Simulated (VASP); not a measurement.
# PtSe2 (Sudovikovite): phonons from a supercell, part 2 of 3

Wanted: whether PtSe2 (Sudovikovite) is dynamically stable, and its vibrational spectrum. The start is a cell from a database of measured crystal structures.

VASP 6.6.1; PBEsol; plane waves and PAW (Pt, Se).

So far. Step 2 (Relax the host): The run ended after 13 ionic steps, 0.025 eV below its first step, once forces and stress met EDIFFG = -0.02. The relaxed cell has a = 3.755, c = 4.865 Å (conventional setting).

The database entry behind the starting cell has ideal inner coordinates that were not refined, so it need not match the best structure at ambient conditions.

### 3. Tight relaxation

Force constants are second derivatives, so residual forces and stress must first be far smaller than in an ordinary relaxation. Mesh or cutoff differ from the step before, as the input shows, which can move the cell too.

File INCAR:

```
SYSTEM = PtSe2
PREC = Accurate
ENCUT = 350
EDIFF = 1E-08
NELM = 120
ISMEAR = 1
SIGMA = 0.2
LREAL = .FALSE.
ALGO = Fast
GGA = PS
NBANDS = 17
LASPH = .TRUE.
LORBIT = 11
LWAVE = .FALSE.
LCHARG = .FALSE.
KPAR = 4
IBRION = 1
NSW = 30
ISIF = 3
EDIFFG = -0.002
POTIM = 0.4
```

File POSCAR:

```
PtSe2
1.0
    3.7546383104      0.0000000000      0.0000000000
   -1.8773191552      3.2516121588      0.0000000000
    0.0000000000      0.0000000000      4.8653305636
Pt Se
1 2
Direct
    0.0000000000      0.0000000000      0.0000000000
    0.6666666667      0.3333333333      0.7381884465
    0.3333333333      0.6666666667      0.2618115535
```

File KPOINTS:

```
Automatic mesh
0
Gamma
10 10 7
0 0 0
```

The projector-augmented-wave data sets are Pt and Se (PBE family, release 64).

Launch:

```console
> mpirun -np 4 vasp_std
```

Log:

```text
[banner, memory and clock lines left out]
running    4 mpi-ranks, on    1 nodes
 distrk:  each k-point on    1 cores,    4 groups
 distr:  one band on    1 cores,    1 groups

 POSCAR found type information on POSCAR PtSe
 POSCAR found :  2 types and       3 ions
 [... a notice as in an earlier step ...]

 LDA part: xc-table for (Slater+PW92), standard interpolation
 POSCAR, INCAR and KPOINTS ok, starting setup
 FFT: planning ... GRIDC
 FFT: planning ... GRID_SOFT
 FFT: planning ... GRID
 WAVECAR not read
 entering main loop
       N       E                     dE             d eps       ncg     rms          rms(c)
DAV:   1     0.779068510023E+02    0.77907E+02   -0.81137E+03  2912   0.816E+02
DAV:   2    -0.135671266202E+02   -0.91474E+02   -0.89049E+02  3492   0.183E+02
DAV:   3    -0.167083784932E+02   -0.31413E+01   -0.31039E+01  3249   0.345E+01
DAV:   4    -0.167307382957E+02   -0.22360E-01   -0.22349E-01  3550   0.305E+00
DAV:   5    -0.167309501937E+02   -0.21190E-03   -0.21189E-03  3340   0.293E-01    0.127E+01
RMM:   6    -0.161595269036E+02    0.57142E+00   -0.34201E+00  2720   0.109E+01    0.754E+00
RMM:   7    -0.159313327020E+02    0.22819E+00   -0.39378E-01  2720   0.394E+00    0.395E+00
RMM:   8    -0.159080730069E+02    0.23260E-01   -0.39217E-02  2720   0.127E+00    0.597E-01
RMM:   9    -0.159058576051E+02    0.22154E-02   -0.62734E-03  2721   0.541E-01    0.153E-01
RMM:  10    -0.159058022496E+02    0.55356E-04   -0.10273E-03  2720   0.219E-01    0.558E-02
RMM:  11    -0.159058157395E+02   -0.13490E-04   -0.26090E-04  2743   0.104E-01    0.269E-02
RMM:  12    -0.159058168562E+02   -0.11167E-05   -0.45528E-05  2736   0.457E-02    0.110E-02
RMM:  13    -0.159058174551E+02   -0.59888E-06   -0.11305E-05  2747   0.206E-02    0.647E-03
RMM:  14    -0.159058171012E+02    0.35389E-06   -0.29277E-06  2757   0.115E-02    0.111E-03
RMM:  15    -0.159058171537E+02   -0.52504E-07   -0.67504E-07  2756   0.486E-03    0.151E-03
RMM:  16    -0.159058171054E+02    0.48313E-07   -0.13645E-07  2562   0.243E-03    0.596E-04
RMM:  17    -0.159058171344E+02   -0.28997E-07   -0.43914E-08  2144   0.118E-03    0.609E-04
RMM:  18    -0.159058171360E+02   -0.15680E-08   -0.79344E-09  1756   0.538E-04
   1 F= -.15905817E+02 E0= -.15906001E+02  d E =-.159058E+02
 BRION: g(F)=  0.510E-04 g(S)=  0.190E-03
 bond charge predicted
       N       E                     dE             d eps       ncg     rms          rms(c)
DAV:   1    -0.159062582572E+02   -0.44112E-03   -0.12096E-02  3061   0.722E-01    0.769E-02
RMM:   2    -0.159060602314E+02    0.19803E-03   -0.46825E-04  2720   0.123E-01    0.470E-02
RMM:   3    -0.159060205047E+02    0.39727E-04   -0.10150E-04  2720   0.636E-02    0.212E-02
RMM:   4    -0.159060083843E+02    0.12120E-04   -0.42233E-05  2720   0.336E-02    0.846E-03
RMM:   5    -0.159060083352E+02    0.49016E-07   -0.37208E-06  2720   0.125E-02    0.177E-03
RMM:   6    -0.159060084230E+02   -0.87741E-07   -0.65587E-07  2720   0.465E-03    0.109E-03
RMM:   7    -0.159060084205E+02    0.24334E-08   -0.90950E-08  2512   0.180E-03
   2 F= -.15906008E+02 E0= -.15906193E+02  d E =-.191285E-03
[...]
3 F= -.15906114E+02 E0= -.15906303E+02  d E =-.105254E-03
[...]
4 F= -.15906135E+02 E0= -.15906324E+02  d E =-.212800E-04
[...]
5 F= -.15906144E+02 E0= -.15906333E+02  d E =-.857793E-05
 BRION: g(F)=  0.341E-05 g(S)=  0.303E-05 retain N=  1 mean eig= 5.12
 eig:   5.120
 bond charge predicted
       N       E                     dE             d eps       ncg     rms          rms(c)
DAV:   1    -0.159063882700E+02   -0.24474E-03   -0.11660E-02  2737   0.730E-01    0.965E-02
RMM:   2    -0.159062150734E+02    0.17320E-03   -0.90380E-04  2720   0.203E-01    0.501E-02
RMM:   3    -0.159061712889E+02    0.43785E-04   -0.10423E-04  2720   0.693E-02    0.200E-02
RMM:   4    -0.159061612594E+02    0.10030E-04   -0.43911E-05  2720   0.367E-02    0.879E-03
RMM:   5    -0.159061618940E+02   -0.63460E-06   -0.38281E-06  2721   0.124E-02    0.423E-03
RMM:   6    -0.159061620739E+02   -0.17994E-06   -0.60963E-07  2722   0.463E-03    0.155E-03
RMM:   7    -0.159061620926E+02   -0.18716E-07   -0.12416E-07  2700   0.227E-03    0.416E-04
RMM:   8    -0.159061620801E+02    0.12533E-07   -0.29794E-08  2102   0.976E-04    0.242E-04
RMM:   9    -0.159061620762E+02    0.38742E-08   -0.52516E-09  1763   0.431E-04
   6 F= -.15906162E+02 E0= -.15906352E+02  d E =-.185441E-04
 BRION: g(F)=  0.179E-06 g(S)=  0.208E-06 retain N=  1 mean eig= 6.55
 eig:   6.551
 reached required accuracy - stopping structural energy minimisation
```

The job ended after 40 s (4 MPI ranks of AMD EPYC 7R43, shared host; peak memory 0.6 GiB; 2.6 min of CPU time).

OUTCAR, selected parts (step 3):

```text
  LATTYP: Found a hexagonal cell.
 ALAT       =     3.7546383104
 C/A-ratio  =     1.2958187078

The static configuration has the point symmetry D_3d.

 Found     80 irreducible k-points:

   k-points           NKPTS =     80   k-points in BZ     NKDIM =     80   number of bands    NBANDS=     17

   dimension x,y,z NGX =    24 NGY =   24 NGZ =   30
   dimension x,y,z NGXF=    48 NGYF=   48 NGZF=   60

   ENCUT  =  350.0 eV  25.72 Ry    5.07 a.u.   5.73  5.73  7.42*2*pi/ulx,y,z

   NELECT =      22.0000    total number of electrons

 E-fermi :   6.5956

 k-point     1 :       0.0000    0.0000    0.0000
  band No.  band energies     occupation
    ...
      6       2.7553      2.00000
      7       2.7553      2.00000
      8       4.1400      2.00000
      9       5.5913      2.00000
     10       5.5913      2.00000
     11       7.3824     -0.00000
     12       7.7807     -0.00000
     13       7.7807     -0.00000
     14       9.8536     -0.00000
     15      10.6807      0.00000
    ...

 k-point     2 :       0.1000   -0.0000    0.0000
  band No.  band energies     occupation
    ...
      6       2.6013      2.00000
      7       2.6776      2.00000
      8       3.8944      2.00000
      9       5.1693      2.00000
     10       5.4291      2.00000
     11       6.6795      0.35452
     12       7.9024     -0.00000
     13       8.0883     -0.00000
     14      10.5775     -0.00000
     15      11.3222      0.00000
    ...

  Total       -0.0025787     -0.0025787     -0.0016953      0.0000000      0.0000000      0.0000000
  in kB       -0.0696732     -0.0696732     -0.0458039      0.0000000      0.0000000      0.0000000
  external PRESSURE =      -0.0617167 kB  Pullay stress =       0.0000000 kB

  energy-cutoff  :      350.00
  volume of cell :       59.30
      direct lattice vectors                 reciprocal lattice vectors
     3.761136003  0.000000000  0.000000000     0.265877118  0.153504226 -0.000000000
    -1.880568002  3.257239326  0.000000000    -0.000000000  0.307008451 -0.000000000
     0.000000000  0.000000000  4.840415166    -0.000000000 -0.000000000  0.206593849

 POSITION                                       TOTAL-FORCE (eV/Angst)
 -----------------------------------------------------------------------------------
      0.00000     -0.00000      0.00000         0.000000     -0.000000      0.000000
      1.88057      1.08575      3.57317        -0.000000     -0.000000     -0.001524
     -0.00000      2.17149      1.26725         0.000000      0.000000      0.001524
 -----------------------------------------------------------------------------------
    total drift:                               -0.000000     -0.000000      0.000000

  FREE ENERGIE OF THE ION-ELECTRON SYSTEM (eV)
  ---------------------------------------------------
  free  energy   TOTEN  =       -15.9061620762 eV

  energy  without entropy=      -15.9067311890  energy(sigma->0) =      -15.90635178

 total charge
# of ion       s       p       d       tot
------------------------------------------
    1        0.675   0.689   8.034   9.397
    2        1.489   2.208   0.072   3.769
    3        1.489   2.208   0.072   3.769
--------------------------------------------------
tot          3.653   5.104   8.178  16.935

[... 2 parts as in an earlier step ...]

[... 7 further parts left out ...]
```

CONTCAR:

```
PtSe2
   1.00000000000000
     3.7611360030966035    0.0000000000000000    0.0000000000000000
    -1.8805680015483017    3.2572393257410925    0.0000000000000000
     0.0000000000000000    0.0000000000000000    4.8404151661446742
  Pt              Se
     1     2
Direct
     0.0000000000000000   -0.0000000000000000   -0.0000000000000000
     0.6666666667000030    0.3333333332999970    0.7381940846840337
     0.3333333332999970    0.6666666667000030    0.2618059153159660
```

Step by step:

```
step  energy less that of the first step (eV)  largest force (eV/Å)  pressure (GPa)  volume (Å³)
   1                                   0.0000                0.0257           -0.02        59.40
   2                                  -0.0002                0.0081            0.02        59.38
   3                                  -0.0003                0.0030           -0.11        59.42
   4                                  -0.0003                0.0078           -0.03        59.38
   5                                  -0.0003                0.0067           -0.02        59.36
   6                                  -0.0003                0.0015           -0.01        59.30
```

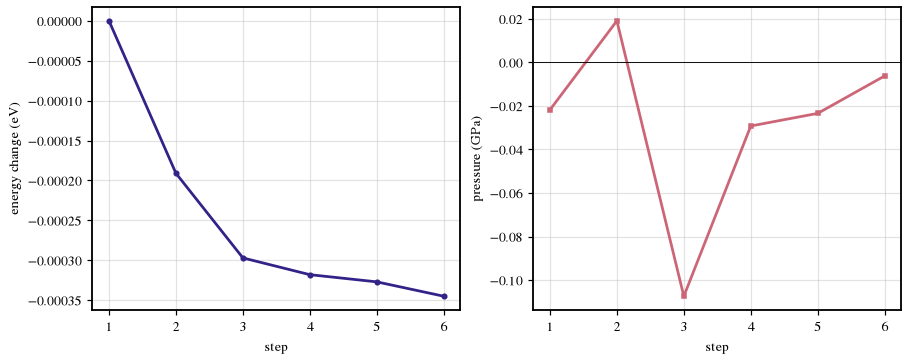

Energy and pressure along the relaxation.

```
conventional cell, symmetrised  before  after  change
                         a (Å)   3.755  3.761  +0.2 %
                         b (Å)   3.755  3.761  +0.2 %
                         c (Å)   4.865  4.840  -0.5 %
              volume (Å³/atom)   19.80  19.77  -0.2 %
```

Final coordinates:

```xyz
3
Lattice="3.7611 0.0000 0.0000 -1.8806 3.2572 0.0000 0.0000 0.0000 4.8404" Properties=species:S:1:pos:R:3 pbc="T T T"
Pt    0.0000    0.0000    0.0000
Se    1.8806    1.0857    3.5732
Se    0.0000    2.1715    1.2672
```

Numbers from this step:

```
electronic cycles : 56
Fermi energy      : 6.596 eV
pressure          : -0.006172 GPa
```

The run ended after 6 ionic steps, 0.000 eV below its first step, once forces and stress met EDIFFG = -0.002.

### 4. Force constants in the supercell

System of this step: PtSe2 (Sudovikovite). The cell holds 54 atoms: 18 Pt and 36 Se. Cell: a = 11.283 Å, b = 11.283 Å, c = 9.681 Å, α = 90.0°, β = 90.0°, γ = 120.0°. It derives from PtSe2 (Sudovikovite).

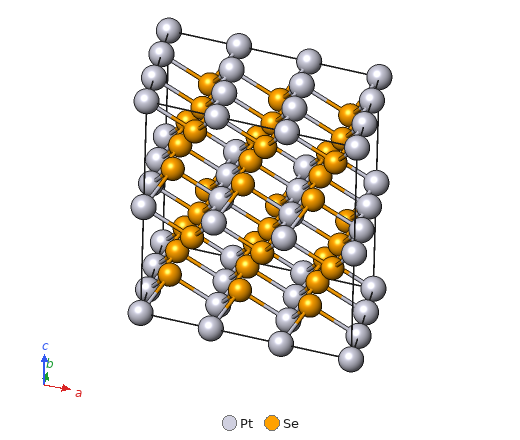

The cell of this step (platinum light grey, selenium orange). Bonds to atoms that aren't drawn are left out. Some periodic images of atoms are drawn too.

Each independent atom is moved by 0.015 Å both ways; the forces give the force constants out to half the supercell.

File INCAR:

```
SYSTEM = PtSe2
PREC = Accurate
ENCUT = 350
EDIFF = 1E-07
NELM = 120
ISMEAR = 1
SIGMA = 0.2
LREAL = Auto
ALGO = Fast
GGA = PS
NBANDS = 236
LASPH = .TRUE.
LWAVE = .FALSE.
LCHARG = .FALSE.
KPAR = 4
IBRION = 6
NSW = 1
NFREE = 2
POTIM = 0.015
ISIF = 0
ADDGRID = .TRUE.
```

File POSCAR:

```
PtSe2
1.0
   11.2834080093      0.0000000000      0.0000000000
   -5.6417040045      9.7717179771      0.0000000000
    0.0000000000      0.0000000000      9.6808303322
Pt Se
18 36
Direct
    0.0000000000      0.0000000000      0.0000000000
    0.0000000000      0.0000000000      0.5000000000
    0.0000000000      0.3333333333      0.0000000000
    0.0000000000      0.3333333333      0.5000000000
    0.0000000000      0.6666666667      0.0000000000
    0.0000000000      0.6666666667      0.5000000000
    0.3333333333      0.0000000000      0.0000000000
    0.3333333333      0.0000000000      0.5000000000
    0.3333333333      0.3333333333      0.0000000000
    0.3333333333      0.3333333333      0.5000000000
    0.3333333333      0.6666666667      0.0000000000
    0.3333333333      0.6666666667      0.5000000000
    0.6666666667      0.0000000000      0.0000000000
    0.6666666667      0.0000000000      0.5000000000
    0.6666666667      0.3333333333      0.0000000000
    0.6666666667      0.3333333333      0.5000000000
    0.6666666667      0.6666666667      0.0000000000
    0.6666666667      0.6666666667      0.5000000000
    0.2222222222      0.1111111111      0.3690970424
    0.2222222222      0.1111111111      0.8690970424
    0.2222222222      0.4444444444      0.3690970424
    0.2222222222      0.4444444444      0.8690970424
    0.2222222222      0.7777777778      0.3690970424
    0.2222222222      0.7777777778      0.8690970424
    0.5555555556      0.1111111111      0.3690970424
    0.5555555556      0.1111111111      0.8690970424
    0.5555555556      0.4444444444      0.3690970424
    0.5555555556      0.4444444444      0.8690970424
    0.5555555556      0.7777777778      0.3690970424
    0.5555555556      0.7777777778      0.8690970424
    0.8888888889      0.1111111111      0.3690970424
    0.8888888889      0.1111111111      0.8690970424
    0.8888888889      0.4444444444      0.3690970424
    0.8888888889      0.4444444444      0.8690970424
    0.8888888889      0.7777777778      0.3690970424
    0.8888888889      0.7777777778      0.8690970424
    0.1111111111      0.2222222222      0.1309029577
    0.1111111111      0.2222222222      0.6309029576
    0.1111111111      0.5555555556      0.1309029577
    0.1111111111      0.5555555556      0.6309029576
    0.1111111111      0.8888888889      0.1309029577
    0.1111111111      0.8888888889      0.6309029576
    0.4444444444      0.2222222222      0.1309029577
    0.4444444444      0.2222222222      0.6309029576
    0.4444444444      0.5555555556      0.1309029577
    0.4444444444      0.5555555556      0.6309029576
    0.4444444444      0.8888888889      0.1309029577
    0.4444444444      0.8888888889      0.6309029576
    0.7777777778      0.2222222222      0.1309029577
    0.7777777778      0.2222222222      0.6309029576
    0.7777777778      0.5555555556      0.1309029577
    0.7777777778      0.5555555556      0.6309029576
    0.7777777778      0.8888888889      0.1309029577
    0.7777777778      0.8888888889      0.6309029576
```

File KPOINTS:

```
Automatic mesh
0
Gamma
3 3 3
0 0 0
```

Launch:

```console
> mpirun -np 4 vasp_std
```

Log:

```text
[banner, memory and clock lines left out]
running    4 mpi-ranks, on    1 nodes
 distrk:  each k-point on    1 cores,    4 groups
 distr:  one band on    1 cores,    1 groups

 POSCAR found type information on POSCAR PtSe
 POSCAR found :  2 types and      54 ions
 [... a notice as in an earlier step ...]

 LDA part: xc-table for (Slater+PW92), standard interpolation
 POSCAR, INCAR and KPOINTS ok, starting setup
 FFT: planning ... GRIDC
 FFT: planning ... GRID_SOFT
 FFT: planning ... GRID
 WAVECAR not read
 entering main loop
       N       E                     dE             d eps       ncg     rms          rms(c)
DAV:   1     0.192206133869E+04    0.19221E+04   -0.14320E+05  3304   0.110E+03
DAV:   2    -0.139900330707E+03   -0.20620E+04   -0.19801E+04  3892   0.242E+02
DAV:   3    -0.296560529401E+03   -0.15666E+03   -0.15084E+03  3736   0.635E+01
DAV:   4    -0.301011419404E+03   -0.44509E+01   -0.43815E+01  3912   0.107E+01
DAV:   5    -0.301131603139E+03   -0.12018E+00   -0.12000E+00  3816   0.159E+00    0.539E+01
RMM:   6    -0.290182557037E+03    0.10949E+02   -0.87511E+01  3304   0.156E+01    0.313E+01
RMM:   7    -0.286787169426E+03    0.33954E+01   -0.11583E+01  3304   0.652E+00    0.149E+01
RMM:   8    -0.286325648136E+03    0.46152E+00   -0.10963E+00  3306   0.194E+00    0.246E+00
RMM:   9    -0.286286529786E+03    0.39118E-01   -0.41204E-01  3348   0.999E-01    0.639E-01
RMM:  10    -0.286291173888E+03   -0.46441E-02   -0.68786E-02  3337   0.469E-01    0.349E-01
RMM:  11    -0.286292600338E+03   -0.14264E-02   -0.33870E-02  3444   0.241E-01    0.192E-01
RMM:  12    -0.286292386873E+03    0.21347E-03   -0.57790E-03  3353   0.121E-01    0.772E-02
RMM:  13    -0.286292542366E+03   -0.15549E-03   -0.18836E-03  3709   0.462E-02    0.250E-02
RMM:  14    -0.286292550274E+03   -0.79081E-05   -0.19960E-04  3365   0.247E-02    0.215E-02
RMM:  15    -0.286292550658E+03   -0.38463E-06   -0.70599E-05  3540   0.125E-02    0.491E-03
RMM:  16    -0.286292553291E+03   -0.26326E-05   -0.17457E-05  3711   0.501E-03    0.124E-02
RMM:  17    -0.286292552040E+03    0.12512E-05   -0.31989E-06  3348   0.259E-03    0.549E-03
RMM:  18    -0.286292551977E+03    0.62377E-07   -0.99470E-07  2955   0.129E-03
   1 F= -.28629255E+03 E0= -.28628902E+03  d E =-.106031E-01
 Found     4 degrees of freedom:
 Finite differences POTIM= 0.01500 DOF=   4
 bond charge predicted
       N       E                     dE             d eps       ncg     rms          rms(c)
DAV:   1    -0.286289256754E+03    0.32953E-02   -0.12250E+00  4788   0.165E+00    0.178E-01
RMM:   2    -0.286290461153E+03   -0.12044E-02   -0.12393E-02  4720   0.261E-01    0.862E-02
RMM:   3    -0.286290578524E+03   -0.11737E-03   -0.18110E-03  4819   0.930E-02    0.497E-02
RMM:   4    -0.286290561200E+03    0.17325E-04   -0.35904E-04  4751   0.380E-02    0.125E-02
RMM:   5    -0.286290568639E+03   -0.74393E-05   -0.96283E-05  5084   0.179E-02    0.656E-03
RMM:   6    -0.286290570008E+03   -0.13687E-05   -0.23285E-05  5228   0.760E-03    0.418E-03
RMM:   7    -0.286290570321E+03   -0.31318E-06   -0.48259E-06  4872   0.346E-03    0.125E-03
RMM:   8    -0.286290570382E+03   -0.60983E-07   -0.10978E-06  4273   0.171E-03    0.108E-03
RMM:   9    -0.286290570404E+03   -0.22304E-07   -0.29555E-07  3132   0.874E-04
   2 F= -.28629057E+03 E0= -.28628704E+03  d E =-.105810E-01
[...]
3 F= -.28629057E+03 E0= -.28628704E+03  d E =-.105808E-01
[...]
4 F= -.28629088E+03 E0= -.28628734E+03  d E =-.106165E-01
[...]
5 F= -.28629088E+03 E0= -.28628734E+03  d E =-.106167E-01
[...]
6 F= -.28629147E+03 E0= -.28628794E+03  d E =-.105882E-01
[...]
7 F= -.28629146E+03 E0= -.28628793E+03  d E =-.105883E-01
[...]
8 F= -.28629152E+03 E0= -.28628788E+03  d E =-.109135E-01
 Finite differences progress:
  Degree of freedom:   4/  4
  Displacement:        1/  2
  Total:               7/  8
 bond charge predicted
       N       E                     dE             d eps       ncg     rms          rms(c)
DAV:   1    -0.286289341501E+03    0.21788E-02   -0.73440E-01  3304   0.126E+00    0.292E-01
RMM:   2    -0.286291244145E+03   -0.19026E-02   -0.24404E-02  3304   0.227E-01    0.108E-01
RMM:   3    -0.286291564350E+03   -0.32021E-03   -0.34924E-03  3509   0.848E-02    0.658E-02
RMM:   4    -0.286291597168E+03   -0.32818E-04   -0.57210E-04  3483   0.329E-02    0.521E-02
RMM:   5    -0.286291589381E+03    0.77865E-05   -0.13276E-04  3320   0.182E-02    0.832E-03
RMM:   6    -0.286291590318E+03   -0.93693E-06   -0.31328E-05  3620   0.753E-03    0.473E-03
RMM:   7    -0.286291590592E+03   -0.27387E-06   -0.60011E-06  3535   0.321E-03    0.306E-03
RMM:   8    -0.286291590648E+03   -0.56520E-07   -0.10517E-06  3097   0.150E-03    0.122E-03
RMM:   9    -0.286291590690E+03   -0.41669E-07   -0.24848E-07  2089   0.756E-04
   9 F= -.28629159E+03 E0= -.28628817E+03  d E =-.102741E-01
 Finite differences progress:
  Degree of freedom:   4/  4
  Displacement:        2/  2
  Total:               8/  8
```

Wall time 67 min (4 MPI ranks); peak memory 9.7 GiB; 4.4 h of CPU time.

(Continued in part 3 of 3.)

[Lines on the potential files, build, host, timing and source positions are cut from VASP's logs without a mark.]

[Logs are printed without paths, hosts, clocks, repeated set-up lines and the standing remarks that a program may print on its own settings, such as how far it seeks lower states.]

[Hosts, paths, dates, database ids (printed as entryN), source tags and the programs' standing remarks are cut or masked in the printed files.]

[Runs that stopped without an error message from VASP are left out.]
